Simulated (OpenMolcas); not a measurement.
Multiconfigurational calculation for P²⁺

System: P²⁺.
Method: state-averaged SS-RASPT2, IPEA shift 0.25, imaginary shift 0.1 hartree, closed shells 2s 2p correlated, active space 3 electrons in the shells 3s 3p 3d; RAS3 3d with at most 2 electrons, basis ANO-RCC, DKH2 scalar Hamiltonian, spin-orbit coupling by RASSI with atomic mean-field integrals (OpenMolcas).

The input:
```
&GATEWAY
Coord
1

P 0.0 0.0 0.0
Basis=ANO-RCC
Group=XYZ
NoMove
AngMom=0.0 0.0 0.0
AMFI
&SEWARD
&RASSCF
FileOrb=start.orb
Symmetry=2
Spin=4
nActEl=3 0 0
Inactive=2 3
Ras2=1 3
CIRoot=1 1 1
SDav=1
CIMx=300
Iter=120 100
PrWF=0.3
OrbListing=Nothing
MaxOrb=0
Atom
>>> COPY $Project.JobIph JOBPRE
&RASSCF
FileOrb=start.orb
Symmetry=2
Spin=4
nActEl=3 0 2
Inactive=2 3
Ras2=1 3
Ras3=5 0
CIRoot=1 1 1
SDav=46
CIMx=300
Iter=120 100
PrWF=0.3
OrbListing=Nothing
MaxOrb=0
Thrs=2.0e-7 1.0e-1 5.0e-4
Atom
>>> COPY $Project.JobIph JOB001
&RASSCF
FileOrb=start.orb
Symmetry=2
Spin=2
nActEl=3 0 2
Inactive=2 3
Ras2=1 3
Ras3=5 0
CIRoot=11 11 1
SDav=116
CIMx=300
Iter=120 100
PrWF=0.3
OrbListing=Nothing
MaxOrb=0
Thrs=2.0e-7 1.0e-1 5.0e-4
Atom
>>> COPY $Project.JobIph JOB002
&RASSCF
FileOrb=start.orb
Symmetry=1
Spin=4
nActEl=3 0 2
Inactive=2 3
Ras2=1 3
Ras3=5 0
CIRoot=3 3 1
SDav=28
CIMx=300
Iter=120 100
PrWF=0.3
OrbListing=Nothing
MaxOrb=0
Thrs=2.0e-7 1.0e-1 5.0e-4
Atom
>>> COPY $Project.JobIph JOB003
&RASSCF
FileOrb=start.orb
Symmetry=1
Spin=2
nActEl=3 0 2
Inactive=2 3
Ras2=1 3
Ras3=5 0
CIRoot=9 9 1
SDav=84
CIMx=300
Iter=120 100
PrWF=0.3
OrbListing=Nothing
MaxOrb=0
Thrs=2.0e-7 1.0e-1 5.0e-4
Atom
>>> COPY $Project.JobIph JOB004
&RASSI
NrOfJobIphs=4 1 11 3 9
1
1 2 3 4 5 6 7 8 9 10 11
1 2 3
1 2 3 4 5 6 7 8 9
IphNames
JOB001
JOB002
JOB003
JOB004
EJob
SpinOrbit
DIPRint=1.0
SOCoupling=1000.0
Subsets=2
MEES
Property=10
'ANGMOM' 1 'ANGMOM' 2 'ANGMOM' 3 'MLTPL  1' 1 'MLTPL  1' 2 'MLTPL  1' 3
'AMFI' 1 'AMFI' 2 'AMFI' 3 'MLTPL  2' 6
SOProperty=3
'ANGMOM' 1 'ANGMOM' 2 'ANGMOM' 3
>>> COPY JOB001 $Project.JobIph
&CASPT2
Multistate=1 1
Frozen=1 0
IPEA=0.25
Imaginary=0.1
MaxIter=60
WThr=0.0 0.3 0.05
PrWF=0.5
NoMix
>>> COPY JOB002 $Project.JobIph
&CASPT2
Multistate=11 1 2 3 4 5 6 7 8 9 10 11
Frozen=1 0
IPEA=0.25
Imaginary=0.1
MaxIter=60
WThr=0.0 0.3 0.05
PrWF=0.5
NoMix
>>> COPY JOB003 $Project.JobIph
&CASPT2
Multistate=3 1 2 3
Frozen=1 0
IPEA=0.25
Imaginary=0.1
MaxIter=60
WThr=0.0 0.3 0.05
PrWF=0.5
NoMix
>>> COPY JOB004 $Project.JobIph
&CASPT2
Multistate=9 1 2 3 4 5 6 7 8 9
Frozen=1 0
IPEA=0.25
Imaginary=0.1
MaxIter=60
WThr=0.0 0.3 0.05
PrWF=0.5
NoMix
```

The file start.orb holds starting orbitals from an earlier step. A driver script formed the levels outside the program, from RASSI's spin-orbit matrix and the CASPT2 energies (for multi-state variants, the effective Hamiltonian), averaged over the components of each term or state. The log and the time are those of the CASPT2 step.

Hardware: 1 thread of AMD EPYC (Zen 5), 128 GiB of memory available, shared host.

Launched with:
```bash
OMP_NUM_THREADS=1 MOLCAS_MEM=2252 MOLCAS_PROJECT=a pymolcas a.inp > a.log  # once for each step of the input, in one work folder
```

The program's output (extracts):
```
--- CASPT2 ---
Orbital specifications:
      -----------------------

      Symmetry species                           1   2
                                                ag  au
      Frozen orbitals                            1   0
      Inactive orbitals                          1   3
      Active orbitals                            6   3
      Secondary orbitals                        43  43
      Deleted orbitals                           0   0
      Number of basis functions                 51  49
Type of calculation                        SS-CASPT2
      Fock operator                              state-specific
      IPEA shift                                 0.25
      Real shift                                 0.00
      Imaginary shift                            0.10
      The input orbitals will be transformed to quasi-canonical
Reference energy:        -339.8034191445
      E2 (Non-variational):      -0.1652329021
      Shift correction:          -0.0000119559
      E2 (Variational):          -0.1652448580
      Total energy:            -339.9686640025
      Residual norm:              0.0000001502
      Reference weight:           0.99024
      Contributions to the CASPT2 correlation energy
      Active & Virtual Only:         -0.0046678802
      One Inactive Excited:          -0.0285628250
      Two Inactive Excited:          -0.1320021969
::    CASPT2 Root  1     Total energy:   -339.96866400
--- CASPT2 ---
Orbital specifications:
      -----------------------

      Symmetry species                           1   2
                                                ag  au
      Frozen orbitals                            1   0
      Inactive orbitals                          1   3
      Active orbitals                            6   3
      Secondary orbitals                        43  43
      Deleted orbitals                           0   0
      Number of basis functions                 51  49
Type of calculation                        MS-CASPT2
      Fock operator                              state-specific
      IPEA shift                                 0.25
      Real shift                                 0.00
      Imaginary shift                            0.10
      The input orbitals will be transformed to quasi-canonical
Reference energy:        -340.5198550424
      E2 (Non-variational):      -0.1751379461
      Shift correction:          -0.0000275429
      E2 (Variational):          -0.1751654889
      Total energy:            -340.6950205314
      Residual norm:              0.0000001134
      Reference weight:           0.98721
      Contributions to the CASPT2 correlation energy
      Active & Virtual Only:         -0.0133506026
      One Inactive Excited:          -0.0288553141
      Two Inactive Excited:          -0.1329320294
Reference energy:        -340.5198550424
      E2 (Non-variational):      -0.1751279409
      Shift correction:          -0.0000274719
      E2 (Variational):          -0.1751554129
      Total energy:            -340.6950104553
      Residual norm:              0.0000001125
      Reference weight:           0.98721
      Contributions to the CASPT2 correlation energy
      Active & Virtual Only:         -0.0133405933
      One Inactive Excited:          -0.0288553183
      Two Inactive Excited:          -0.1329320294
::    CASPT2 Root  1     Total energy:   -340.69502053
::    CASPT2 Root  2     Total energy:   -340.69501046
::    CASPT2 Root  3     Total energy:   -340.69503087
::    CASPT2 Root  4     Total energy:   -340.02569399
::    CASPT2 Root  5     Total energy:   -340.02567889
::    CASPT2 Root  6     Total energy:   -340.02568687
::    CASPT2 Root  7     Total energy:   -340.02566868
::    CASPT2 Root  8     Total energy:   -340.02567862
::    CASPT2 Root  9     Total energy:   -339.92151155
::    CASPT2 Root 10     Total energy:   -339.92151115
::    CASPT2 Root 11     Total energy:   -339.92150837
::    MS-CASPT2 Root  1     Total energy:   -340.69531887
::    MS-CASPT2 Root  2     Total energy:   -340.69530847
::    MS-CASPT2 Root  3     Total energy:   -340.69529829
::    MS-CASPT2 Root  4     Total energy:   -340.02571846
::    MS-CASPT2 Root  5     Total energy:   -340.02569932
::    MS-CASPT2 Root  6     Total energy:   -340.02567492
::    MS-CASPT2 Root  7     Total energy:   -340.02566825
::    MS-CASPT2 Root  8     Total energy:   -340.02564609
::    MS-CASPT2 Root  9     Total energy:   -339.92122361
::    MS-CASPT2 Root 10     Total energy:   -339.92122328
::    MS-CASPT2 Root 11     Total energy:   -339.92122041
--- CASPT2 ---
Orbital specifications:
      -----------------------

      Symmetry species                           1   2
                                                ag  au
      Frozen orbitals                            1   0
      Inactive orbitals                          1   3
      Active orbitals                            6   3
      Secondary orbitals                        43  43
      Deleted orbitals                           0   0
      Number of basis functions                 51  49
Type of calculation                        MS-CASPT2
      Fock operator                              state-specific
      IPEA shift                                 0.25
      Real shift                                 0.00
      Imaginary shift                            0.10
      The input orbitals will be transformed to quasi-canonical
Reference energy:        -340.2758091338
      E2 (Non-variational):      -0.1613151858
      Shift correction:          -0.0000103848
      E2 (Variational):          -0.1613255706
      Total energy:            -340.4371347044
      Residual norm:              0.0000001511
      Reference weight:           0.99083
      Contributions to the CASPT2 correlation energy
      Active & Virtual Only:         -0.0043587100
      One Inactive Excited:          -0.0245893165
      Two Inactive Excited:          -0.1323671593
Reference energy:        -340.2758091338
      E2 (Non-variational):      -0.1613142347
      Shift correction:          -0.0000103842
      E2 (Variational):          -0.1613246189
      Total energy:            -340.4371337527
      Residual norm:              0.0000001511
      Reference weight:           0.99083
      Contributions to the CASPT2 correlation energy
      Active & Virtual Only:         -0.0043587078
      One Inactive Excited:          -0.0245883677
      Two Inactive Excited:          -0.1323671592
::    CASPT2 Root  1     Total energy:   -340.43713470
::    CASPT2 Root  2     Total energy:   -340.43713375
::    CASPT2 Root  3     Total energy:   -340.43713368
::    MS-CASPT2 Root  1     Total energy:   -340.43713470
::    MS-CASPT2 Root  2     Total energy:   -340.43713375
::    MS-CASPT2 Root  3     Total energy:   -340.43713368
--- CASPT2 ---
Orbital specifications:
      -----------------------

      Symmetry species                           1   2
                                                ag  au
      Frozen orbitals                            1   0
      Inactive orbitals                          1   3
      Active orbitals                            6   3
      Secondary orbitals                        43  43
      Deleted orbitals                           0   0
      Number of basis functions                 51  49
Type of calculation                        MS-CASPT2
      Fock operator                              state-specific
      IPEA shift                                 0.25
      Real shift                                 0.00
      Imaginary shift                            0.10
      The input orbitals will be transformed to quasi-canonical
Reference energy:        -340.1816300270
      E2 (Non-variational):      -0.1742458659
      Shift correction:          -0.0002347688
      E2 (Variational):          -0.1744806347
      Total energy:            -340.3561106617
      Residual norm:              0.0000008228
      Reference weight:           0.98111
      Contributions to the CASPT2 correlation energy
      Active & Virtual Only:         -0.0153264884
      One Inactive Excited:          -0.0255498155
      Two Inactive Excited:          -0.1333695620
Reference energy:        -340.1816300270
      E2 (Non-variational):      -0.1742454935
      Shift correction:          -0.0002351721
      E2 (Variational):          -0.1744806656
      Total energy:            -340.3561106926
      Residual norm:              0.0000008218
      Reference weight:           0.98110
      Contributions to the CASPT2 correlation energy
      Active & Virtual Only:         -0.0153267894
      One Inactive Excited:          -0.0255491448
      Two Inactive Excited:          -0.1333695593
::    CASPT2 Root  1     Total energy:   -340.35611066
::    CASPT2 Root  2     Total energy:   -340.35611069
::    CASPT2 Root  3     Total energy:   -340.35611067
::    CASPT2 Root  4     Total energy:   -340.35611017
::    CASPT2 Root  5     Total energy:   -340.35611003
::    CASPT2 Root  6     Total energy:   -340.23944343
::    CASPT2 Root  7     Total energy:   -340.19724257
::    CASPT2 Root  8     Total energy:   -340.19724109
::    CASPT2 Root  9     Total energy:   -340.19724120
::    MS-CASPT2 Root  1     Total energy:   -340.35615515
::    MS-CASPT2 Root  2     Total energy:   -340.35613613
::    MS-CASPT2 Root  3     Total energy:   -340.35610960
::    MS-CASPT2 Root  4     Total energy:   -340.35609359
::    MS-CASPT2 Root  5     Total energy:   -340.35605801
::    MS-CASPT2 Root  6     Total energy:   -340.23944316
::    MS-CASPT2 Root  7     Total energy:   -340.19724257
::    MS-CASPT2 Root  8     Total energy:   -340.19724120
::    MS-CASPT2 Root  9     Total energy:   -340.19724109
```

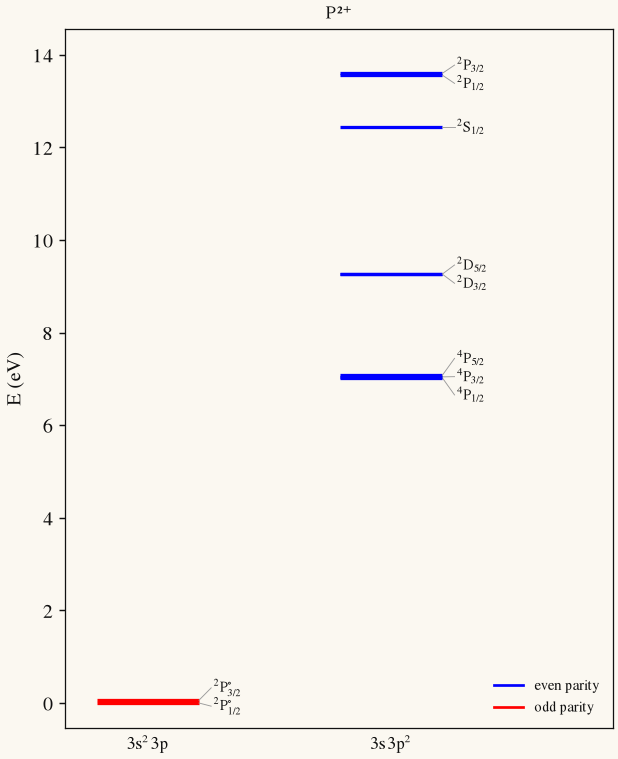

*Level diagram of P²⁺ (phosphorus, Z = 15).*

The lowest level is 3s² 3p ²P°₁/₂. The first excited level, 3s² 3p ²P°₃/₂, lies at 0.0609 eV. Among those computed, the lowest level of opposite parity, 3s 3p² ⁴P₁/₂, is at 7.02 eV. The leading LS term holds 100 % of a level on average. The ground level has g = 0.666. Spin-orbit coupling puts the ground level 0.0406 eV below the lowest spin-free term.

```csv
Configuration,Level,E (eV),LS purity (%)
3s² 3p,²P°₁/₂,0,100
3s² 3p,²P°₃/₂,0.06087,100
3s 3p²,⁴P₁/₂,7.022,100
3s 3p²,⁴P₃/₂,7.044,100
3s 3p²,⁴P₅/₂,7.079,100
3s 3p²,²D₃/₂,9.262,100
3s 3p²,²D₅/₂,9.264,100
3s 3p²,²S₁/₂,12.44,100
3s 3p²,²P₁/₂,13.56,100
3s 3p²,²P₃/₂,13.60,100
```

Results in brief:

```
                                 quantity                                    value
                                  outcome                                converged
                             lowest level                            3s² 3p ²P°₁/₂
                      first excited level  3s² 3p ²P°₃/₂, 491 cm⁻¹ (measured: 559)
      energy of the lowest spin-free term                       −340.69502 hartree
    energy of the lowest spin-orbit level                       −340.69651 hartree
                CASPT2 correlation energy                          −0.1752 hartree
largest spread among components of a term                                 5.6 cm⁻¹
                  lowest reference weight                                    0.975
                                wall time                                     21 s
```

Remarks:

The run is of multi-state type; this report uses its single-state energies. To bear in mind: extra active shells serve correlation only, their own levels not computed; only configurations of the active space are included.
